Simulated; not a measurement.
# SiGe₂H (quartet): PBE, r2SCAN, B97M-V, PBE0, B3LYP over vertical spin and charge gaps and displaced geometries, cc-pVDZ

Aim: run SiGe₂H (quartet) with these functionals over vertical spin and charge gaps and displaced geometries, and hold them against the top wave-function level at the same points.

Program: an electronic-structure code, Gaussian basis. Level of theory: cc-pVDZ, all electrons in the functionals. These are calculated values, not measurements.

To be run: PBE, r2SCAN, B97M-V, PBE0, B3LYP, at charge 0, quartet; charge 0, doublet; charge 0, sextet; charge 1, triplet; charge 1, quintet; displaced geometry v1; displaced geometry v2 (not every functional at every point).

27 further runs of the same task are left out: 13 that didn't finish, 14 set aside as unsound or not needed. Runs told in other sessions of the task aren't counted.

**1. What is computed**

The geometry is a PBE0/def2-TZVP stationary point (not a proven minimum). No spin-orbit coupling is included. The filled d shell of Ge may be among the frozen orbitals whatever the setting's name suggests.

4 atoms, charge 0, spin multiplicity 4.

Atoms are counted from 1 here; the program's logs count them from 0.

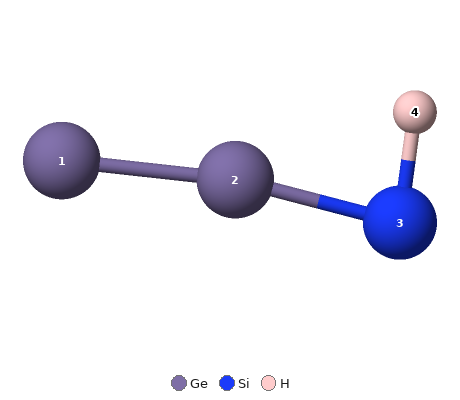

The geometry (germanium purple, silicon blue, hydrogen pink); atoms are numbered from 1 in the order of the file.

No dispersion term is added; B97M-V holds VV10 nonlocal correlation. B3LYP takes the VWN-RPA correlation.

The geometry shown and the zero of energy belong to the point charge 0, quartet. The yardstick, UCCSD(T), and other wave-function levels (R restricted, U unrestricted, valence and pair active spaces) come from earlier runs.

**2. PBE, charge 0, quartet**

in.yaml

```yaml
crystal:
  periodic: [false, false, false]
  atoms:
    - {symbol: Ge, position_ang: [-0.000015, -0.338275, 2.950562]}
    - {symbol: Ge, position_ang: [-0.000058, -0.237035, 0.556558]}
    - {symbol: Si, position_ang: [-0.000003, -0.479908, -1.765641]}
    - {symbol: H, position_ang: [0.000075, 1.055218, -1.741479]}
basis:
  gaussian: {orbitals: cc-pVDZ}
magnetization: {spin_polarized: true, initial_magnetization: 3}
hamiltonian: {xc: {name: PBE}}
output: {orbitals: {seedname: orbitals}}
```

Launch:

```bash
$ dft run in.yaml --threads 1 --pin off --events-out ev --progress --plain --max-ram 2393MiB
```

What it wrote, shortened:

```text
Functional definition: PBE
  name "PBE"
  cite "Perdew, Burke & Ernzerhof, Phys. Rev. Lett. 77, 3865 (1996) doi:10.1103/PhysRevLett.77.3865"
  parent pbe
[...]
886 factors; integrals over basis functions are off by at most 1.3e-3 eV
[...]
mean field -120904.66520033 eV, -4443.1644939867 hartree, gradient 3.3e-5 eV, S^2 3.756293; 6 other end points of the search recorded, 0 dependent functions left out
reference -120904.66523595 eV, -4443.1644952955 hartree; 41, 38 occupied and 36, 39 virtual orbitals, 886 factors
Total energy: -120904.66523595 eV, -4443.1644952955 hartree
```

Run time: 13 s. Hardware: 1 thread of Arm Neoverse V1, shared host.

From the report: ⟨S²⟩ of the determinant 3.756 (pure quartet: 3.75).

**3. PBE, charge 0, doublet**

in.yaml: that of step 2 with these lines changed.

```diff
@@ -9,3 +9,3 @@
   gaussian: {orbitals: cc-pVDZ}
-magnetization: {spin_polarized: true, initial_magnetization: 3}
+magnetization: {spin_polarized: true, initial_magnetization: 1}
 hamiltonian: {xc: {name: PBE}}
```

Same command.

What it wrote, shortened:

```text
Functional definition: PBE
  name "PBE"
  cite "Perdew, Burke & Ernzerhof, Phys. Rev. Lett. 77, 3865 (1996) doi:10.1103/PhysRevLett.77.3865"
  parent pbe
[...]
886 factors; integrals over basis functions are off by at most 1.3e-3 eV
[...]
mean field -120905.41133869 eV, -4443.1919140658 hartree, gradient 1.2e-5 eV, S^2 0.825179; 8 other end points of the search recorded, 0 dependent functions left out
reference -120905.41137143 eV, -4443.1919152687 hartree; 40, 39 occupied and 37, 38 virtual orbitals, 886 factors
Total energy: -120905.41137143 eV, -4443.1919152687 hartree
```

Wall time 15 s (1 thread of Arm Neoverse V1, shared host).

From the report: ⟨S²⟩ of the determinant 0.825 (pure doublet: 0.75).

From charge 0, quartet: -72.0 kJ/mol.

**4. PBE, charge 0, sextet**

in.yaml: that of step 3 with these lines changed.

```diff
@@ -9,3 +9,3 @@
   gaussian: {orbitals: cc-pVDZ}
-magnetization: {spin_polarized: true, initial_magnetization: 1}
+magnetization: {spin_polarized: true, initial_magnetization: 5}
 hamiltonian: {xc: {name: PBE}}
```

The command is unchanged.

What it wrote, shortened:

```text
Functional definition: PBE
  name "PBE"
  cite "Perdew, Burke & Ernzerhof, Phys. Rev. Lett. 77, 3865 (1996) doi:10.1103/PhysRevLett.77.3865"
  parent pbe
[...]
886 factors; integrals over basis functions are off by at most 1.3e-3 eV
[...]
mean field -120902.39411107 eV, -4443.0810329957 hartree, gradient 9.9e-6 eV, S^2 8.755212; 5 other end points of the search recorded, 0 dependent functions left out
reference -120902.39414873 eV, -4443.0810343796 hartree; 42, 37 occupied and 35, 40 virtual orbitals, 886 factors
Total energy: -120902.39414873 eV, -4443.0810343796 hartree
```

It took 9 s on 1 thread of Arm Neoverse V1, shared host.

From the report: ⟨S²⟩ of the determinant 8.755 (pure sextet: 8.75).

From charge 0, quartet: +219.1 kJ/mol.

**5. PBE, charge 1, triplet**

in.yaml: that of step 4 with these lines changed.

```diff
@@ -9,3 +9,4 @@
   gaussian: {orbitals: cc-pVDZ}
-magnetization: {spin_polarized: true, initial_magnetization: 5}
+total_charge: 1
+magnetization: {spin_polarized: true, initial_magnetization: 2}
 hamiltonian: {xc: {name: PBE}}
```

Same command.

What it wrote, shortened:

```text
Functional definition: PBE
  name "PBE"
  cite "Perdew, Burke & Ernzerhof, Phys. Rev. Lett. 77, 3865 (1996) doi:10.1103/PhysRevLett.77.3865"
  parent pbe
[...]
886 factors; integrals over basis functions are off by at most 1.3e-3 eV
[...]
mean field -120897.71714954 eV, -4442.9091578295 hartree, gradient 5.6e-6 eV, S^2 2.004382; 8 other end points of the search recorded, 0 dependent functions left out
reference -120897.71718359 eV, -4442.9091590808 hartree; 40, 38 occupied and 37, 39 virtual orbitals, 886 factors
Total energy: -120897.71718359 eV, -4442.9091590808 hartree
```

Wall time 13 s (1 thread of Arm Neoverse V1, shared host).

From the report: ⟨S²⟩ of the determinant 2.004 (pure triplet: 2.00).

From charge 0, quartet: +670.4 kJ/mol.

**6. PBE, charge 1, quintet**

in.yaml: that of step 5 with these lines changed.

```diff
@@ -10,3 +10,3 @@
 total_charge: 1
-magnetization: {spin_polarized: true, initial_magnetization: 2}
+magnetization: {spin_polarized: true, initial_magnetization: 4}
 hamiltonian: {xc: {name: PBE}}
```

The command is unchanged.

What it wrote, shortened:

```text
Functional definition: PBE
  name "PBE"
  cite "Perdew, Burke & Ernzerhof, Phys. Rev. Lett. 77, 3865 (1996) doi:10.1103/PhysRevLett.77.3865"
  parent pbe
[...]
886 factors; integrals over basis functions are off by at most 1.3e-3 eV
[...]
mean field -120896.63393216 eV, -4442.8693503251 hartree, gradient 2.4e-5 eV, S^2 6.004860; 5 other end points of the search recorded, 0 dependent functions left out
reference -120896.63396901 eV, -4442.8693516795 hartree; 41, 37 occupied and 36, 40 virtual orbitals, 886 factors
Total energy: -120896.63396901 eV, -4442.8693516795 hartree
```

It took 8 s on 1 thread of Arm Neoverse V1, shared host.

From the report: ⟨S²⟩ of the determinant 6.005 (pure quintet: 6.00).

From charge 0, quartet: +774.9 kJ/mol.

**7. PBE, displaced geometry v1**

in.yaml

```yaml
crystal:
  periodic: [false, false, false]
  atoms:
    - {symbol: Ge, position_ang: [0.002322, -0.340120, 2.972783]}
    - {symbol: Ge, position_ang: [0.001446, -0.255022, 0.567626]}
    - {symbol: Si, position_ang: [0.049465, -0.438585, -1.797186]}
    - {symbol: H, position_ang: [-0.053234, 1.033727, -1.743222]}
basis:
  gaussian: {orbitals: cc-pVDZ}
magnetization: {spin_polarized: true, initial_magnetization: 3}
hamiltonian: {xc: {name: PBE}}
output: {orbitals: {seedname: orbitals}}
```

Same command.

What it wrote, shortened:

```text
Functional definition: PBE
  name "PBE"
  cite "Perdew, Burke & Ernzerhof, Phys. Rev. Lett. 77, 3865 (1996) doi:10.1103/PhysRevLett.77.3865"
  parent pbe
[...]
886 factors; integrals over basis functions are off by at most 1.2e-3 eV
[...]
mean field -120904.62592401 eV, -4443.1630506086 hartree, gradient 3.7e-5 eV, S^2 3.756273; 6 other end points of the search recorded, 0 dependent functions left out
reference -120904.62595984 eV, -4443.1630519251 hartree; 41, 38 occupied and 36, 39 virtual orbitals, 886 factors
Total energy: -120904.62595984 eV, -4443.1630519251 hartree
```

Run time: 9.5 s. Hardware: 1 thread of Arm Neoverse V1, shared host.

From the report: ⟨S²⟩ of the determinant 3.756 (pure quartet: 3.75).

From charge 0, quartet: +3.8 kJ/mol.

**8. PBE, displaced geometry v2**

in.yaml

```yaml
crystal:
  periodic: [false, false, false]
  atoms:
    - {symbol: Ge, position_ang: [0.064554, -0.314526, 2.941403]}
    - {symbol: Ge, position_ang: [-0.100364, -0.204912, 0.558993]}
    - {symbol: Si, position_ang: [-0.023688, -0.480209, -1.771386]}
    - {symbol: H, position_ang: [0.059498, 0.999647, -1.729010]}
basis:
  gaussian: {orbitals: cc-pVDZ}
magnetization: {spin_polarized: true, initial_magnetization: 3}
hamiltonian: {xc: {name: PBE}}
output: {orbitals: {seedname: orbitals}}
```

The command is unchanged.

What it wrote, shortened:

```text
Functional definition: PBE
  name "PBE"
  cite "Perdew, Burke & Ernzerhof, Phys. Rev. Lett. 77, 3865 (1996) doi:10.1103/PhysRevLett.77.3865"
  parent pbe
[...]
886 factors; integrals over basis functions are off by at most 1.3e-3 eV
[...]
mean field -120904.61845121 eV, -4443.1627759881 hartree, gradient 1.3e-5 eV, S^2 3.756334; 6 other end points of the search recorded, 0 dependent functions left out
reference -120904.61848613 eV, -4443.1627772713 hartree; 41, 38 occupied and 36, 39 virtual orbitals, 886 factors
Total energy: -120904.61848613 eV, -4443.1627772713 hartree
```

It took 10 s on 1 thread of Arm Neoverse V1, shared host.

From the report: ⟨S²⟩ of the determinant 3.756 (pure quartet: 3.75).

From charge 0, quartet: +4.5 kJ/mol.

**9. r2SCAN, charge 0, quartet**

in.yaml

```yaml
crystal:
  periodic: [false, false, false]
  atoms:
    - {symbol: Ge, position_ang: [-0.000015, -0.338275, 2.950562]}
    - {symbol: Ge, position_ang: [-0.000058, -0.237035, 0.556558]}
    - {symbol: Si, position_ang: [-0.000003, -0.479908, -1.765641]}
    - {symbol: H, position_ang: [0.000075, 1.055218, -1.741479]}
basis:
  gaussian: {orbitals: cc-pVDZ}
magnetization: {spin_polarized: true, initial_magnetization: 3}
hamiltonian: {xc: {name: r2SCAN}}
```

Launched as before.

What it wrote, shortened:

```text
Functional definition: r2SCAN
  name "r2SCAN"
  cite "Furness, Kaplan, Ning, Perdew & Sun, J. Phys. Chem. Lett. 11, 8208 (2020) doi:10.1021/acs.jpclett.0c02405"
  cite "Furness, Kaplan, Ning, Perdew & Sun, J. Phys. Chem. Lett. 11, 9248 (2020) doi:10.1021/acs.jpclett.0c03077"
  parent r2scan
[...]
886 factors; integrals over basis functions are off by at most 1.3e-3 eV
[...]
mean field -120924.23728019 eV, -4443.8837546552 hartree, gradient 4.1e-5 eV, S^2 3.764895; 8 other end points of the search recorded, 0 dependent functions left out
reference -120924.23729160 eV, -4443.8837550743 hartree; 41, 38 occupied and 36, 39 virtual orbitals, 886 factors
Total energy: -120924.23729160 eV, -4443.8837550743 hartree
```

Run time: 32 s. Hardware: 1 thread of Arm Neoverse V1, shared host.

From the report: ⟨S²⟩ of the determinant 3.765 (pure quartet: 3.75).

**10. r2SCAN, charge 0, doublet**

in.yaml: that of step 9 with these lines changed.

```diff
@@ -9,3 +9,4 @@
   gaussian: {orbitals: cc-pVDZ}
-magnetization: {spin_polarized: true, initial_magnetization: 3}
+magnetization: {spin_polarized: true, initial_magnetization: 1}
 hamiltonian: {xc: {name: r2SCAN}}
+output: {forces: true}
```

Same command.

What it wrote:

```text
Functional definition: r2SCAN
  name "r2SCAN"
  cite "Furness, Kaplan, Ning, Perdew & Sun, J. Phys. Chem. Lett. 11, 8208 (2020) doi:10.1021/acs.jpclett.0c02405"
  cite "Furness, Kaplan, Ning, Perdew & Sun, J. Phys. Chem. Lett. 11, 9248 (2020) doi:10.1021/acs.jpclett.0c03077"
  parent r2scan
  parameter k0 = 0.174
  parameter k1 = 0.065
  parameter a1 = 4.9479
  exchange = r2scan_x(k0 = k0, k1 = k1, a1 = a1)
  correlation = r2scan_c
886 factors; integrals over basis functions are off by at most 1.3e-3 eV
mean field evaluation 1: about -120923.1524 eV, gradient 1.3e1 eV
mean field evaluation 2: about -120881.7051 eV, gradient 5.7e1 eV
mean field evaluation 4: about -120924.3183 eV, gradient 6.5e0 eV
mean field evaluation 8: about -120924.8137 eV, gradient 2.6e-1 eV
mean field evaluation 16: about -120924.8433 eV, gradient 2.3e-1 eV
mean field evaluation 32: about -120924.6353 eV, gradient 3.3e0 eV
mean field evaluation 64: about -120924.8288 eV, gradient 8.3e-1 eV
mean field -120924.84564129 eV, -4443.9061115130 hartree, gradient 2.0e-5 eV, S^2 1.026241; 8 other end points of the search recorded, 0 dependent functions left out
the calculation of the forces begins
reference -120924.84565233 eV, -4443.9061119188 hartree; 40, 39 occupied and 37, 38 virtual orbitals, 886 factors
Total energy: -120924.84565233 eV, -4443.9061119188 hartree
Atom 0 at    -0.000015    -0.338275     2.950562 Å, force    -0.000015     0.030294    -0.784073 eV/Å
Atom 1 at    -0.000058    -0.237035     0.556558 Å, force     0.000027    -0.080567     0.294379 eV/Å
Atom 2 at    -0.000003    -0.479908    -1.765641 Å, force    -0.000022    -0.145537     0.489653 eV/Å
Atom 3 at     0.000075     1.055218    -1.741479 Å, force     0.000010     0.195811     0.000041 eV/Å
Dipole moment:     0.000000     0.044116     0.190689 e Å
```

It took 46 s on 1 thread of Arm Neoverse V1, shared host.

From the report: ⟨S²⟩ of the determinant 1.026 (pure doublet: 0.75).

From charge 0, quartet: -58.7 kJ/mol.

**11. r2SCAN, charge 0, sextet**

in.yaml: that of step 10 with these lines changed.

```diff
@@ -9,3 +9,3 @@
   gaussian: {orbitals: cc-pVDZ}
-magnetization: {spin_polarized: true, initial_magnetization: 1}
+magnetization: {spin_polarized: true, initial_magnetization: 5}
 hamiltonian: {xc: {name: r2SCAN}}
```

Same command.

What it wrote:

```text
Functional definition: r2SCAN
  name "r2SCAN"
  cite "Furness, Kaplan, Ning, Perdew & Sun, J. Phys. Chem. Lett. 11, 8208 (2020) doi:10.1021/acs.jpclett.0c02405"
  cite "Furness, Kaplan, Ning, Perdew & Sun, J. Phys. Chem. Lett. 11, 9248 (2020) doi:10.1021/acs.jpclett.0c03077"
  parent r2scan
  parameter k0 = 0.174
  parameter k1 = 0.065
  parameter a1 = 4.9479
  exchange = r2scan_x(k0 = k0, k1 = k1, a1 = a1)
  correlation = r2scan_c
886 factors; integrals over basis functions are off by at most 1.3e-3 eV
mean field evaluation 1: about -120921.4687 eV, gradient 7.6e0 eV
mean field evaluation 2: about -120921.3050 eV, gradient 7.9e0 eV
mean field evaluation 4: about -120922.0081 eV, gradient 1.3e0 eV
mean field evaluation 8: about -120922.0278 eV, gradient 9.7e-2 eV
mean field evaluation 16: about -120922.0280 eV, gradient 1.3e-4 eV
mean field evaluation 32: about -120921.8050 eV, gradient 1.8e0 eV
mean field -120922.02803188 eV, -4443.8025662770 hartree, gradient 1.4e-5 eV, S^2 8.761589; 7 other end points of the search recorded, 0 dependent functions left out
the calculation of the forces begins
reference -120922.02804373 eV, -4443.8025667127 hartree; 42, 37 occupied and 35, 40 virtual orbitals, 886 factors
Total energy: -120922.02804373 eV, -4443.8025667127 hartree
Atom 0 at    -0.000015    -0.338275     2.950562 Å, force     0.000012    -0.394315     1.218468 eV/Å
Atom 1 at    -0.000058    -0.237035     0.556558 Å, force    -0.000045     0.440381    -0.274714 eV/Å
Atom 2 at    -0.000003    -0.479908    -1.765641 Å, force     0.000041    -0.023607    -0.329202 eV/Å
Atom 3 at     0.000075     1.055218    -1.741479 Å, force    -0.000008    -0.022459    -0.614551 eV/Å
Dipole moment:    -0.000002    -0.008084    -0.133665 e Å
```

Wall time 26 s (1 thread of Arm Neoverse V1, shared host).

From the report: ⟨S²⟩ of the determinant 8.762 (pure sextet: 8.75).

From charge 0, quartet: +213.2 kJ/mol.

**12. r2SCAN, charge 1, triplet**

in.yaml: that of step 11 with these lines changed.

```diff
@@ -9,3 +9,4 @@
   gaussian: {orbitals: cc-pVDZ}
-magnetization: {spin_polarized: true, initial_magnetization: 5}
+total_charge: 1
+magnetization: {spin_polarized: true, initial_magnetization: 2}
 hamiltonian: {xc: {name: r2SCAN}}
```

Launched as before.

What it wrote:

```text
Functional definition: r2SCAN
  name "r2SCAN"
  cite "Furness, Kaplan, Ning, Perdew & Sun, J. Phys. Chem. Lett. 11, 8208 (2020) doi:10.1021/acs.jpclett.0c02405"
  cite "Furness, Kaplan, Ning, Perdew & Sun, J. Phys. Chem. Lett. 11, 9248 (2020) doi:10.1021/acs.jpclett.0c03077"
  parent r2scan
  parameter k0 = 0.174
  parameter k1 = 0.065
  parameter a1 = 4.9479
  exchange = r2scan_x(k0 = k0, k1 = k1, a1 = a1)
  correlation = r2scan_c
886 factors; integrals over basis functions are off by at most 1.3e-3 eV
mean field evaluation 1: about -120914.4322 eV, gradient 1.5e1 eV
mean field evaluation 2: about -120859.6769 eV, gradient 6.4e1 eV
mean field evaluation 4: about -120915.8247 eV, gradient 1.0e1 eV
mean field evaluation 8: about -120917.0617 eV, gradient 1.4e-1 eV
mean field evaluation 16: about -120917.0620 eV, gradient 2.7e-4 eV
mean field evaluation 32: about -120914.8519 eV, gradient 7.5e0 eV
mean field evaluation 64: about -120916.9346 eV, gradient 2.2e0 eV
mean field -120917.06195541 eV, -4443.6200663329 hartree, gradient 6.4e-7 eV, S^2 2.010111; 8 other end points of the search recorded, 0 dependent functions left out
the calculation of the forces begins
reference -120917.06196720 eV, -4443.6200667664 hartree; 40, 38 occupied and 37, 39 virtual orbitals, 886 factors
Total energy: -120917.06196720 eV, -4443.6200667664 hartree
Atom 0 at    -0.000015    -0.338275     2.950562 Å, force     0.000002    -0.026364     0.231571 eV/Å
Atom 1 at    -0.000058    -0.237035     0.556558 Å, force    -0.000016     0.109499     0.447822 eV/Å
Atom 2 at    -0.000003    -0.479908    -1.765641 Å, force     0.000010    -0.180725    -0.673360 eV/Å
Atom 3 at     0.000075     1.055218    -1.741479 Å, force     0.000004     0.097589    -0.006032 eV/Å
Dipole moment:     0.000007     0.016226    -0.267668 e Å
```

Wall time 41 s (1 thread of Arm Neoverse V1, shared host).

From the report: ⟨S²⟩ of the determinant 2.010 (pure triplet: 2.00).

From charge 0, quartet: +692.3 kJ/mol.

**13. r2SCAN, charge 1, quintet**

in.yaml: that of step 12 with these lines changed.

```diff
@@ -10,4 +10,3 @@
 total_charge: 1
-magnetization: {spin_polarized: true, initial_magnetization: 2}
+magnetization: {spin_polarized: true, initial_magnetization: 4}
 hamiltonian: {xc: {name: r2SCAN}}
-output: {forces: true}
```

The command is unchanged.

What it wrote, shortened:

```text
Functional definition: r2SCAN
  name "r2SCAN"
  cite "Furness, Kaplan, Ning, Perdew & Sun, J. Phys. Chem. Lett. 11, 8208 (2020) doi:10.1021/acs.jpclett.0c02405"
  cite "Furness, Kaplan, Ning, Perdew & Sun, J. Phys. Chem. Lett. 11, 9248 (2020) doi:10.1021/acs.jpclett.0c03077"
  parent r2scan
[...]
886 factors; integrals over basis functions are off by at most 1.3e-3 eV
[...]
mean field -120916.08854481 eV, -4443.5842941532 hartree, gradient 4.7e-5 eV, S^2 6.011139; 4 other end points of the search recorded, 0 dependent functions left out
reference -120916.08855716 eV, -4443.5842946070 hartree; 41, 37 occupied and 36, 40 virtual orbitals, 886 factors
Total energy: -120916.08855716 eV, -4443.5842946070 hartree
```

Run time: 17 s. Hardware: 1 thread of Arm Neoverse V1, shared host.

From the report: ⟨S²⟩ of the determinant 6.011 (pure quintet: 6.00).

From charge 0, quartet: +786.2 kJ/mol.

**14. r2SCAN, displaced geometry v1**

in.yaml

```yaml
crystal:
  periodic: [false, false, false]
  atoms:
    - {symbol: Ge, position_ang: [0.002322, -0.340120, 2.972783]}
    - {symbol: Ge, position_ang: [0.001446, -0.255022, 0.567626]}
    - {symbol: Si, position_ang: [0.049465, -0.438585, -1.797186]}
    - {symbol: H, position_ang: [-0.053234, 1.033727, -1.743222]}
basis:
  gaussian: {orbitals: cc-pVDZ}
magnetization: {spin_polarized: true, initial_magnetization: 3}
hamiltonian: {xc: {name: r2SCAN}}
```

The command is unchanged.

What it wrote, shortened:

```text
Functional definition: r2SCAN
  name "r2SCAN"
  cite "Furness, Kaplan, Ning, Perdew & Sun, J. Phys. Chem. Lett. 11, 8208 (2020) doi:10.1021/acs.jpclett.0c02405"
  cite "Furness, Kaplan, Ning, Perdew & Sun, J. Phys. Chem. Lett. 11, 9248 (2020) doi:10.1021/acs.jpclett.0c03077"
  parent r2scan
[...]
886 factors; integrals over basis functions are off by at most 1.2e-3 eV
[...]
mean field -120924.19627838 eV, -4443.8822478664 hartree, gradient 4.2e-5 eV, S^2 3.764897; 6 other end points of the search recorded, 0 dependent functions left out
reference -120924.19628983 eV, -4443.8822482873 hartree; 41, 38 occupied and 36, 39 virtual orbitals, 886 factors
Total energy: -120924.19628983 eV, -4443.8822482873 hartree
```

Wall time 23 s (1 thread of Arm Neoverse V1, shared host).

From the report: ⟨S²⟩ of the determinant 3.765 (pure quartet: 3.75).

From charge 0, quartet: +4.0 kJ/mol.

[end of part 1 of 3]
